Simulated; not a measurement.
# Spin-resolved density of states of 1T-VSe₂ monolayer

1T-VSe₂ monolayer; a = 3.355 Å in the plane. A PBE calculation by the program (a plane-wave cutoff of 420 eV and 18 × 18 × 1 k-points). Moments: V 0.6 μB, on a single atom of the cell. Other orders can lie lower. The curves are smoothed (Gaussian, σ = 0.1 eV).

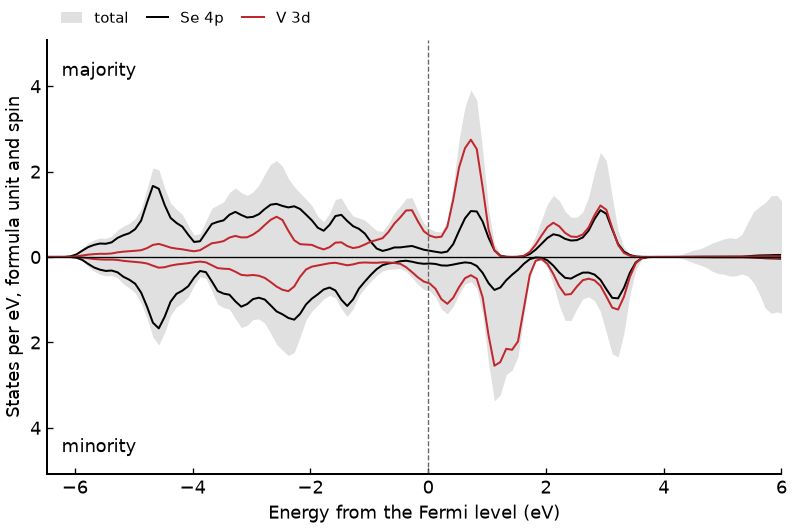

The net spin moment, the surplus of filled majority states, is 0.64 μB per formula unit. At the Fermi level the two spins have 0.69 (majority) and 0.79 (minority) states per eV and formula unit. Averaged over filled and empty states, the V 3d states of the two spins are centred at −0.43 and 0.15 eV, an exchange splitting of 0.58 eV. A measurement may find a gap here, which a calculation loses easily through its functional, its magnetic order or a cell that keeps atoms alike.

The real material distorts into a charge-density wave below some temperature, which this small cell can't hold.

Cost of the run (SCF, bands and DOS, PBE, spin-polarised, VSe2, 3 atoms, k-mesh 18×18×1, cutoff 420 eV): 7.1 s of wall time on 8 threads of Arm Neoverse V1, shared host.
